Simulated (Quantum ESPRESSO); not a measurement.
# Pt: workfunction calculation (part 1 of 2)

Pt (slab, 12 atoms in the cell), computed with Kohn-Sham DFT of a periodic cell, PBE with D3(BJ), JTH 2.0 PBE, no spin polarisation (Quantum ESPRESSO 7.5).

The structure derives from an entry of the Crystallography Open Database.

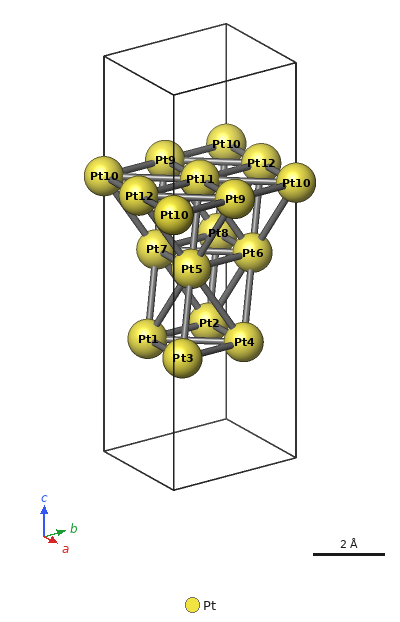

**Figure 1.** The structure as given in the input (ball-and-stick view of the cell of the calculation, with the vacuum cut short, seen slightly off an axis; atoms are numbered from 1 in the order of the input). An atom can appear more than once, as a periodic image.

Summary

- outcome: converged
- electrons treated: 120
- free energy: −122011.8201 eV
- work function, top face: 5.83 eV
- work function, bottom face: 5.83 eV
- Fermi energy: 1.257 eV
- gap on the k-point mesh: none (metallic)
- work function (upper face): 5.83 eV
- largest force (length of the vector): 0.272 eV/Å
- hardware: 4 threads of Intel Xeon @ 2.50GHz (Skylake/Cascade Lake), 189 GiB of memory available, shared host
- wall time: 6.9 min (CPU time 26 min)
- peak memory: 1.1 GiB

Notes

Notes on the run: integrated real space q too different from target q; negative rho. Points of doubt noted for this run: coarse mesh; real space augmentation costs some mev and hundredths of ev per a. Spin–orbit coupling is left out, which matters for Pt.

Input file
```
&CONTROL
  calculation = 'scf'
  prefix = 'pwscf'
  outdir = './tmp'
  pseudo_dir = './pseudo'
  tprnfor = .true.
  disk_io = 'low'
  tefield = .true.
  dipfield = .true.
/
&SYSTEM
  ibrav = 0
  celldm(1) = 8
  nat = 12
  ntyp = 1
  ecutwfc = 40
  ecutrho = 240
  nbnd = 76
  occupations = 'smearing'
  smearing = 'gaussian'
  degauss = 0.00999582
  vdw_corr = 'grimme-d3'
  dftd3_version = 4
  edir = 3
  emaxpos = 0.9334
  eopreg = 0.0444
  eamp = 0
/
&ELECTRONS
  conv_thr = 1.2d-08
  electron_maxstep = 150
  mixing_beta = 0.3
  mixing_mode = 'local-TF'
  tqr = .true.
/
ATOMIC_SPECIES
Pt   195.0840 Pt.GGA_PBE-JTH.UPF
CELL_PARAMETERS alat
  1.3081103440873  -0.0000000000000   0.0000000000000
 -0.6540551720555   1.1328567889423  -0.0000000000000
  0.0000000000000   0.0000000000000   5.3199514038427
ATOMIC_POSITIONS crystal
Pt     0.3333332300    0.1666666000    0.3552149200
Pt     0.3333333000    0.6666666000    0.3552149200
Pt     0.8333332800    0.1666666000    0.3552149200
Pt     0.8333333500    0.6666666000    0.3552149200
Pt     0.6666667500    0.3333334100    0.4555981300
Pt     0.6666666400    0.8333334100    0.4555981300
Pt     0.1666667000    0.3333334100    0.4555981300
Pt     0.1666667700    0.8333334100    0.4555981300
Pt     0.0000000700    0.5000000000    0.5559813300
Pt     0.0000000000    0.0000000000    0.5559813300
Pt     0.4999999400    0.5000000000    0.5559813300
Pt     0.5000000500    0.0000000000    0.5559813300
K_POINTS automatic
3 3 1 0 0 0
```

File pp_density.in
```
&INPUTPP
  prefix = 'pwscf'
  outdir = './tmp'
  filplot = 'density.dat'
  plot_num = 0
/
&PLOT
  nfile = 1
  filepp(1) = 'density.dat'
  iflag = 3
  output_format = 6
  fileout = 'density.cube'
/
```

File pp_potential.in
```
&INPUTPP
  prefix = 'pwscf'
  outdir = './tmp'
  filplot = 'potential.dat'
  plot_num = 11
/
&PLOT
  nfile = 1
  filepp(1) = 'potential.dat'
  iflag = 3
  output_format = 6
  fileout = 'potential.cube'
/
```

Run as:
```bash
OMP_NUM_THREADS=1 mpirun -n 4 pw.x -in pw.in > pw.out
OMP_NUM_THREADS=1 mpirun -n 1 pp.x -in pp_density.in > pp_density.out
OMP_NUM_THREADS=1 mpirun -n 1 pp.x -in pp_potential.in > pp_potential.out
```

What the program printed
```
This program is part of the open-source Quantum ESPRESSO suite
     for quantum simulation of materials; please cite
         "P. Giannozzi et al., J. Phys.:Condens. Matter 21 395502 (2009);
         "P. Giannozzi et al., J. Phys.:Condens. Matter 29 465901 (2017);
         "P. Giannozzi et al., J. Chem. Phys. 152 154105 (2020);
          URL
     in publications or presentations arising from this work. More details at

     Presently no symmetry can be used with electric field

     file Pt.GGA_PBE-JTH.UPF: wavefunction(s)  6S 0S 6P 0P 5D 0D renormalized
     Found identity + (  0.0000  0.5000  0.0000) symmetry
     This is a supercell, fractional translations are disabled

     Subspace diagonalization in iterative solution of the eigenvalue problem:
     a serial algorithm will be used

     --------------------
     sticks:   dense  smooth     PW     G-vecs:    dense   smooth      PW
     Min         452     300     86                63342    34458    5186
     Max         455     301     88                63345    34469    5194
     Sum        1813    1201    349               253373   137847   20767

     Using Slab Decomposition

     bravais-lattice index     =            0
     lattice parameter (alat)  =       8.0000  a.u.
     unit-cell volume          =    4036.4262 (a.u.)^3
     number of atoms/cell      =           12
     number of atomic types    =            1
     number of electrons       =       120.00
     number of Kohn-Sham states=           76
     kinetic-energy cutoff     =      40.0000  Ry
     charge density cutoff     =     240.0000  Ry
     scf convergence threshold =      1.2E-08
     mixing beta               =       0.3000
     number of iterations used =            8  local-TF  mixing
     Exchange-correlation= SLA PW PBX PBC
                           (   1   4   3   4   0   0   0)

     celldm(1)=   8.000000  celldm(2)=   0.000000  celldm(3)=   0.000000
     celldm(4)=   0.000000  celldm(5)=   0.000000  celldm(6)=   0.000000

     crystal axes: (cart. coord. in units of alat)
               a(1) = (   1.308110  -0.000000   0.000000 )
               a(2) = (  -0.654055   1.132857  -0.000000 )
               a(3) = (   0.000000   0.000000   5.319951 )

     reciprocal axes: (cart. coord. in units 2 pi/alat)
               b(1) = (  0.764462  0.441362 -0.000000 )
               b(2) = (  0.000000  0.882724 -0.000000 )
               b(3) = (  0.000000  0.000000  0.187972 )

     PseudoPot. # 1 for Pt read from file:
     Pt.GGA_PBE-JTH.UPF
     Pseudo is Projector augmented-wave + core cor, Zval = 10.0
     Generated using ATOMPAW code
     Shape of augmentation charge: SINC**2
     Using radial grid of 1126 points,  6 beta functions with:
                l(1) =   0
                l(2) =   0
                l(3) =   1
                l(4) =   1
                l(5) =   2
                l(6) =   2
     Q(r) pseudized with 0 coefficients

     atomic species   valence    mass     pseudopotential
     Pt               10.00   195.08400     Pt( 1.00)

     No symmetry found

   Cartesian axes

     site n.     atom                  positions (alat units)
         1        Pt     tau(   1) = (   0.3270275   0.1888094   1.8897261  )
         2        Pt     tau(   2) = (  -0.0000000   0.7552378   1.8897261  )
         3        Pt     tau(   3) = (   0.9810827   0.1888094   1.8897261  )
         4        Pt     tau(   4) = (   0.6540552   0.7552378   1.8897261  )
         5        Pt     tau(   5) = (   0.6540552   0.3776190   2.4237599  )
         6        Pt     tau(   6) = (   0.3270275   0.9440474   2.4237599  )
         7        Pt     tau(   7) = (  -0.0000000   0.3776190   2.4237599  )
         8        Pt     tau(   8) = (  -0.3270275   0.9440474   2.4237599  )
         9        Pt     tau(   9) = (  -0.3270275   0.5664284   2.9577937  )
        10        Pt     tau(  10) = (   0.0000000   0.0000000   2.9577937  )
        11        Pt     tau(  11) = (   0.3270275   0.5664284   2.9577937  )
        12        Pt     tau(  12) = (   0.6540552   0.0000000   2.9577937  )

     --------------------------------------------
     DFT-D3 Dispersion Correction (3-body terms):
     --------------------------------------------
       Reference C6 values for interpolation:

         atom   Coordination number   C6
         Pt         0.000           782.29
         Pt         1.919           692.72
         Pt         6.667           673.75

       Values used:

         atom   Coordination number  R0_AB[au]  C6      C8
         Pt         7.124            3.168    673.75  70061.90
         Pt         7.124            3.168    673.75  70061.90
         Pt         7.124            3.168    673.75  70061.90
         Pt         7.124            3.168    673.75  70061.90
         Pt         9.532            3.168    673.75  70061.90
         Pt         9.532            3.168    673.75  70061.90
         Pt         9.532            3.168    673.75  70061.90
         Pt         9.532            3.168    673.75  70061.90
         Pt         7.124            3.168    673.75  70061.90
         Pt         7.124            3.168    673.75  70061.90
         Pt         7.124            3.168    673.75  70061.90
         Pt         7.124            3.168    673.75  70061.90

         Molecular C6 ( Ry / a.u.^6 ) =     97019.34

     number of k points=     5  Gaussian smearing, width (Ry)=  0.0100
                       cart. coord. in units 2pi/alat
        k(    1) = (   0.0000000   0.0000000   0.0000000), wk =   0.2222222
        k(    2) = (   0.0000000   0.2942414   0.0000000), wk =   0.4444444
        k(    3) = (   0.2548205   0.1471207   0.0000000), wk =   0.4444444
        k(    4) = (   0.2548205   0.4413621   0.0000000), wk =   0.4444444
        k(    5) = (   0.2548205  -0.1471207   0.0000000), wk =   0.4444444

     Dense  grid:   253373 G-vectors     FFT dimensions: (  54,  54, 216)

     Smooth grid:   137847 G-vectors     FFT dimensions: (  45,  45, 180)
     Real space treatment of Q(r)

     Initializing real-space augmentation for DENSE grid
     Message from routine real_space_q:
     integrated real space q too different from target q
     Largest difference:   0.000128 for atom type # 1

     Initial potential from superposition of free atoms

     starting charge     119.9979, renormalised to     120.0000

     negative rho (up, down):  1.469E-03 0.000E+00

     Adding external electric field

     Computed dipole along edir(3) :
        Dipole               -0.0000 Ry au,         -0.0000 Debye
        Dipole field         -0.0000 Ry au,

        Potential amp.        0.0000 Ry
        Total length         40.6700 bohr

     Starting wfcs are  216 randomized atomic wfcs
     Checking if some PAW data can be deallocated...

     Self-consistent Calculation

     iteration #  1     ecut=    40.00 Ry     beta= 0.30
     Davidson diagonalization with overlap
     ethr =  1.00E-02,  avg # of iterations =  4.8

     Threshold (ethr) on eigenvalues was too large:
     Diagonalizing with lowered threshold

     Davidson diagonalization with overlap
     ethr =  6.31E-04,  avg # of iterations =  6.0

     negative rho (up, down):  5.401E-03 0.000E+00

     Adding external electric field

     Computed dipole along edir(3) :
        Dipole                0.0003 Ry au,          0.0007 Debye
        Dipole field          0.0000 Ry au,

        Potential amp.       -0.0001 Ry
        Total length         40.6700 bohr

     total energy              =   -8967.76053419 Ry
     estimated scf accuracy    <       0.93947486 Ry

     iteration #  2     ecut=    40.00 Ry     beta= 0.30
     Davidson diagonalization with overlap
     ethr =  7.83E-04,  avg # of iterations =  1.6

     negative rho (up, down):  1.217E-02 0.000E+00

     Adding external electric field

     Computed dipole along edir(3) :
        Dipole                0.0009 Ry au,          0.0023 Debye
        Dipole field          0.0000 Ry au,

        Potential amp.       -0.0002 Ry
        Total length         40.6700 bohr

     total energy              =   -8967.65638878 Ry
     estimated scf accuracy    <       0.40604459 Ry

     iteration #  3     ecut=    40.00 Ry     beta= 0.30
     Davidson diagonalization with overlap
     ethr =  3.38E-04,  avg # of iterations =  5.2

     negative rho (up, down):  1.387E-02 0.000E+00

     Adding external electric field

     Computed dipole along edir(3) :
        Dipole                0.0012 Ry au,          0.0030 Debye
        Dipole field          0.0000 Ry au,

        Potential amp.       -0.0003 Ry
        Total length         40.6700 bohr

     total energy              =   -8967.68736720 Ry
     estimated scf accuracy    <       0.07053638 Ry

     iteration #  4     ecut=    40.00 Ry     beta= 0.30
     Davidson diagonalization with overlap
     ethr =  5.88E-05,  avg # of iterations = 10.4

     negative rho (up, down):  1.267E-02 0.000E+00

     Adding external electric field

     Computed dipole along edir(3) :
        Dipole                0.0012 Ry au,          0.0031 Debye
        Dipole field          0.0000 Ry au,

        Potential amp.       -0.0003 Ry
        Total length         40.6700 bohr

     total energy              =   -8967.70640916 Ry
     estimated scf accuracy    <       0.00962537 Ry

     iteration #  5     ecut=    40.00 Ry     beta= 0.30
     Davidson diagonalization with overlap
     c_bands:  1 eigenvalues not converged
     c_bands:  1 eigenvalues not converged
     ethr =  8.02E-06,  avg # of iterations = 11.0

     negative rho (up, down):  1.016E-02 0.000E+00

     Adding external electric field

     Computed dipole along edir(3) :
        Dipole                0.0013 Ry au,          0.0032 Debye
        Dipole field          0.0000 Ry au,

        Potential amp.       -0.0003 Ry
        Total length         40.6700 bohr

     total energy              =   -8967.70087533 Ry
     estimated scf accuracy    <       0.00447483 Ry

     iteration #  6     ecut=    40.00 Ry     beta= 0.30
     Davidson diagonalization with overlap
     ethr =  3.73E-06,  avg # of iterations =  5.6

     negative rho (up, down):  1.007E-02 0.000E+00

     Adding external electric field

     Computed dipole along edir(3) :
        Dipole                0.0013 Ry au,          0.0032 Debye
        Dipole field          0.0000 Ry au,

        Potential amp.       -0.0003 Ry
        Total length         40.6700 bohr

     total energy              =   -8967.70306375 Ry
     estimated scf accuracy    <       0.00209854 Ry

     iteration #  7     ecut=    40.00 Ry     beta= 0.30
     Davidson diagonalization with overlap
     ethr =  1.75E-06,  avg # of iterations =  2.0

     negative rho (up, down):  9.599E-03 0.000E+00

     Adding external electric field

     Computed dipole along edir(3) :
        Dipole                0.0012 Ry au,          0.0030 Debye
        Dipole field          0.0000 Ry au,

        Potential amp.       -0.0003 Ry
        Total length         40.6700 bohr

     total energy              =   -8967.70330395 Ry
     estimated scf accuracy    <       0.00031224 Ry

     iteration #  8     ecut=    40.00 Ry     beta= 0.30
     Davidson diagonalization with overlap
     ethr =  2.60E-07,  avg # of iterations =  4.4

     negative rho (up, down):  8.093E-03 0.000E+00

     Adding external electric field

     Computed dipole along edir(3) :
        Dipole                0.0010 Ry au,          0.0025 Debye
        Dipole field          0.0000 Ry au,

        Potential amp.       -0.0002 Ry
        Total length         40.6700 bohr

     total energy              =   -8967.70347041 Ry
     estimated scf accuracy    <       0.00013336 Ry

     iteration #  9     ecut=    40.00 Ry     beta= 0.30
     Davidson diagonalization with overlap
     ethr =  1.11E-07,  avg # of iterations =  4.2

     negative rho (up, down):  7.250E-03 0.000E+00

     Adding external electric field

     Computed dipole along edir(3) :
        Dipole                0.0008 Ry au,          0.0020 Debye
        Dipole field          0.0000 Ry au,

        Potential amp.       -0.0002 Ry
        Total length         40.6700 bohr

     total energy              =   -8967.70350020 Ry
     estimated scf accuracy    <       0.00005227 Ry

     iteration # 10     ecut=    40.00 Ry     beta= 0.30
     Davidson diagonalization with overlap
     ethr =  4.36E-08,  avg # of iterations =  4.8

     negative rho (up, down):  5.252E-03 0.000E+00

     Adding external electric field

     Computed dipole along edir(3) :
        Dipole                0.0003 Ry au,          0.0008 Debye
        Dipole field          0.0000 Ry au,

        Potential amp.       -0.0001 Ry
        Total length         40.6700 bohr

     total energy              =   -8967.70345593 Ry
     estimated scf accuracy    <       0.00004061 Ry

     iteration # 11     ecut=    40.00 Ry     beta= 0.30
     Davidson diagonalization with overlap
     ethr =  3.38E-08,  avg # of iterations =  7.0

     negative rho (up, down):  4.395E-03 0.000E+00

     Adding external electric field

     Computed dipole along edir(3) :
        Dipole                0.0001 Ry au,          0.0002 Debye
        Dipole field          0.0000 Ry au,

        Potential amp.       -0.0000 Ry
        Total length         40.6700 bohr

     total energy              =   -8967.70344591 Ry
     estimated scf accuracy    <       0.00002238 Ry

     iteration # 12     ecut=    40.00 Ry     beta= 0.30
     Davidson diagonalization with overlap
     ethr =  1.86E-08,  avg # of iterations =  4.2

     negative rho (up, down):  2.866E-03 0.000E+00

     Adding external electric field

     Computed dipole along edir(3) :
        Dipole               -0.0003 Ry au,         -0.0008 Debye
        Dipole field         -0.0000 Ry au,

        Potential amp.        0.0001 Ry
        Total length         40.6700 bohr

     total energy              =   -8967.70341872 Ry
     estimated scf accuracy    <       0.00001561 Ry

     iteration # 13     ecut=    40.00 Ry     beta= 0.30
     Davidson diagonalization with overlap
     ethr =  1.30E-08,  avg # of iterations =  6.4

     negative rho (up, down):  2.100E-03 0.000E+00

     Adding external electric field

     Computed dipole along edir(3) :
        Dipole               -0.0005 Ry au,         -0.0012 Debye
        Dipole field         -0.0000 Ry au,

        Potential amp.        0.0001 Ry
        Total length         40.6700 bohr

     total energy              =   -8967.70339931 Ry
     estimated scf accuracy    <       0.00001085 Ry
```
